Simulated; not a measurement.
# Angle-resolved view of the (211) face of bcc W (12-atom slab), part 3 of 3

How far below the vacuum do the levels of the (211) face of bcc W (12-atom slab) lie, and where along the normal do they sit? Spin–orbit coupling is left out of the bands unless a step names it.

DFT, PBEsol, plane-wave PAW, default files, scalar-relativistic.

So far: The starting structure; Relaxation; Bands by layer.

### 3. Bands by layer (continued)

The planar mean, electrostatic potential oscillates, so the rows of the table below give means over windows of 2.66 Å about each position, cut where the curve ends. Its maxima inside the range that stand out by 2 % of the span (Å: eV): 9.9: -11.9, 11.2: -12.3, 12.6: -11.9, 13.8: -12.0, 15.1: -12.0, 16.4: -12.0, 17.6: -11.9, 19.0: -12.3, 20.3: -11.9. Its minima: 8.8: -15.1, 10.6: -13.2, 11.9: -13.2, 13.1: -13.1, 14.4: -13.1, 15.8: -13.1, 17.1: -13.1, 18.3: -13.2, 19.6: -13.2, 21.4: -15.1.

From the Fermi level. The planar mean, electrostatic potential by z; means over each step:

| z (Å) | planar mean, electrostatic potential (eV) |
| --- | --- |
| 1.33 | 4.41 |
| 3.99 | 4.41 |
| 6.65 | 1.05 |
| 9.31 | -13.3 |
| 11.97 | -12.6 |
| 14.63 | -12.5 |
| 17.29 | -12.5 |
| 19.95 | -12.8 |
| 22.61 | -5.45 |
| 25.27 | 4.35 |
| 27.93 | 4.41 |

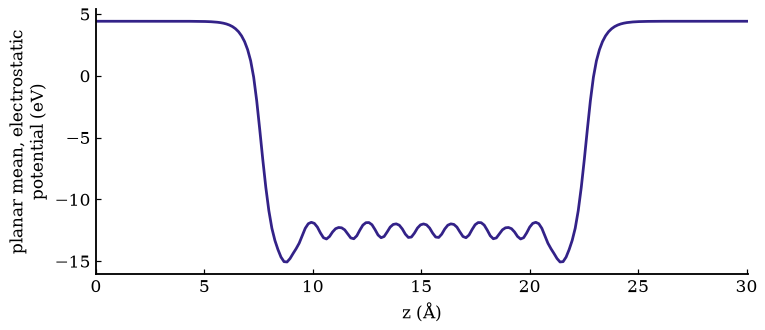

Planar mean, electrostatic potential, plotted against z.

Shapes are the site's partial DOS without matrix elements, which overweights lines from ligand s bands. Intensity, W L-beta5 against emission energy less the core level's binding energy, zero at the Fermi level; read off at these points:

| emission energy less the core level's binding energy (eV) | intensity, W L-beta5 (% of the unpolarised maximum) |
| --- | --- |
| -11.00 | 13.3 |
| -10.50 | 15.1 |
| -10.00 | 17.3 |
| -9.50 | 19.9 |
| -9.00 | 23.0 |
| -8.50 | 26.9 |
| -8.00 | 31.6 |
| -7.50 | 37.2 |
| -7.00 | 43.9 |
| -6.50 | 51.5 |
| -6.00 | 59.8 |
| -5.50 | 68.4 |
| -5.00 | 77.0 |
| -4.50 | 84.9 |
| -4.00 | 91.7 |
| -3.50 | 96.8 |
| -3.00 | 99.6 |
| -2.72 | 100.0 |
| -2.50 | 99.6 |
| -2.00 | 96.4 |
| -1.50 | 90.4 |
| -1.00 | 82.2 |
| -0.50 | 72.7 |
| 0.00 | 62.7 |
| 0.50 | 53.2 |
| 1.00 | 44.7 |

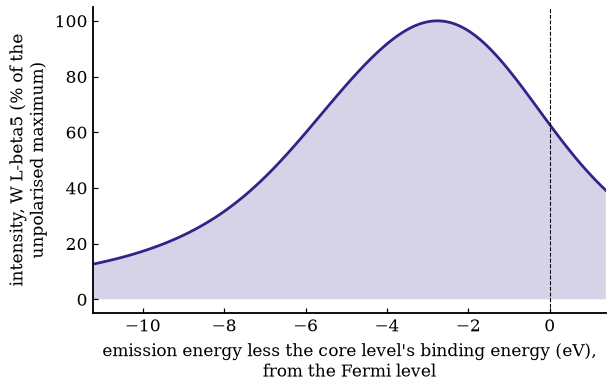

Intensity, W L-beta5, plotted against emission energy less the core level's binding energy.

The spectra weight each projected shell by its atomic cross section (Dirac–Hartree–Slater) and angular factor, for unpolarised light with the analyser at 54.7° from the beam. Broadening, on top of any smearing of the DOS itself: a Gaussian of 0.6 eV and a Lorentzian of 0.2 eV plus 0.08 times the binding energy (full widths), Fermi edge at 20 K. Each atom is damped by exp[−depth/(λ cos θ)], θ = 75° from the normal, λ from the universal curve. Curves are cut 10 eV under the photon energy, above any shell that the free atom's threshold puts out of reach, or at the lower edge of the window: 11.2 eV at 21.2 eV, 11.2 eV at 40.8 eV, 11.2 eV at 150 eV, 11.2 eV at 1486.7 eV and 11.2 eV at 9251.7 eV. A star in tables and legends marks shells that hold the states left over by the projection (2.2 % of the filled ones), a stand-in for orbitals that the files don't project on. Dipole terms alone, which is rough above 3 keV; no background, satellites or final-state effects.

How the area divides among the shells (%):

| shell | 21.2 eV | 40.8 eV | 150 eV | 1486.7 eV | 9251.7 eV |
| --- | --- | --- | --- | --- | --- |
| W 6s | 0.1 | 0.1 | 8.8 | 2.9 | 11.6 |
| W 5d | 99.7 | 99.8 | 90.6 | 96.8 | 87.6 |

Cross sections used, in Mb an electron:

| shell | 21.2 eV | 40.8 eV | 150 eV | 1486.7 eV | 9251.7 eV |
| --- | --- | --- | --- | --- | --- |
| W 6s | 0.033 | 0.013 | 0.0060 | 2.4e-4 | 9.4e-6 |
| W 5d | 5.5 | 1.7 | 0.012 | 0.0015 | 1.2e-5 |

Regions along c: top from 19.0 to 26.0 Å, middle from 12.1 to 18.1 Å.

States with weight above 0.08 nearest the zero at (0,½) of the zone, within the window kept, -7.9 to 1.4 eV (levels that the program groups as degenerate share a row):

| E (eV) | weight, total | weight, top | weight, middle |
| --- | --- | --- | --- |
| -2.91 | 2.00 | 0.55 | 0.59 |
| -2.43 | 2.00 | 0.57 | 0.71 |
| -1.95 | 2.00 | 0.48 | 0.85 |
| -1.72 | 2.00 | 0.38 | 0.94 |
| -1.35 | 2.00 | 0.67 | 0.52 |
| -0.89 | 2.00 | 0.58 | 0.66 |
| -0.55 | 2.00 | 0.42 | 0.95 |
| 0.48 | 2.00 | 0.79 | 0.31 |
| 0.62 | 2.00 | 0.46 | 0.95 |
| 1.18 | 2.00 | 0.54 | 0.65 |

States with weight above 0.08 nearest the zero at (½,½) of the zone, within the window kept, -7.9 to 1.4 eV (levels that the program groups as degenerate share a row):

| E (eV) | weight, total | weight, top | weight, middle |
| --- | --- | --- | --- |
| -2.54 | 2.00 | 0.24 | 1.28 |
| -2.47 | 2.00 | 0.47 | 0.70 |
| -2.20 | 2.00 | 0.56 | 0.77 |
| -2.15 | 2.00 | 0.32 | 1.06 |
| -1.63 | 2.00 | 0.69 | 0.49 |
| -1.52 | 2.00 | 0.77 | 0.33 |
| -0.69 | 2.00 | 0.58 | 0.57 |
| 0.19 | 2.00 | 0.57 | 0.74 |
| 1.32 | 2.00 | 0.34 | 0.96 |
| 1.35 | 2.00 | 0.33 | 1.20 |

The largest force component on a free atom is 0.015 eV/Å, so the atoms are at rest for these settings too. At the Fermi level the DOS is 6.81 states/eV a cell, and on the broadened curves W 5d holds 82 % of the total there.

### 4. What came out

| Property | Result |
| --- | --- |
| work function | 4.41 eV |
| W 5d centre of the filled part above −10 eV, from the plotted curve, middle | -3.17 eV |
| W 5d centre of the filled part above −10 eV, from the plotted curve, layer 1 | -2.34 eV |
| W 5d centre of the filled part above −10 eV, from the plotted curve, layer 3 | -3.37 eV |

In words: The Fermi level of the (211) face of bcc W (12-atom slab) lies 4.41 eV below the vacuum. Only the strongest levels a point were stored, too few to count surface states. At 21.2 eV the valence spectrum has its highest listed peaks within 10.8 eV at 2.0 eV (W 5d) and 3.0 eV (W 5d). At 1486.7 eV the valence spectrum has its highest listed peaks within 10.8 eV at 2.1 eV (W 5d), 3.0 eV (W 5d) and 4.6 eV (W 5d). The shell named is the one with most of the intensity, cross sections included, not always the one with most states there. In the main run, from 1486.7 eV towards hard X-rays the W 6s share grows by 9 points, as its cross section falls more slowly with photon energy than those of the shells it gains on. Spin–orbit coupling is left out, which matters for the heavy atoms here. The slab's own atoms span 13.8 Å, so bulk bands appear as a few quantum-well levels, and states of the two faces can mix.

Run times and hardware (PBEsol, W, 12 atoms, cutoff 420 eV), all on 4 threads of Arm Neoverse V1, shared host:

| run | k-mesh | wall time |
| --- | --- | --- |
| relaxation of atoms | 18×18×1 | 5 min |
| SCF, states at listed k-points, fields at the nuclei and DOS | 22×22×1 | 2.4 min |

[Hosts, paths, dates, database ids (printed as entryN), source tags and the programs' standing remarks are cut or masked in the printed files.]

[Maps of the electrostatic potential energy from the program leave out the sawtooth potential of an applied field or a dipole correction, so their vacuum need not be flat; work functions include it.]
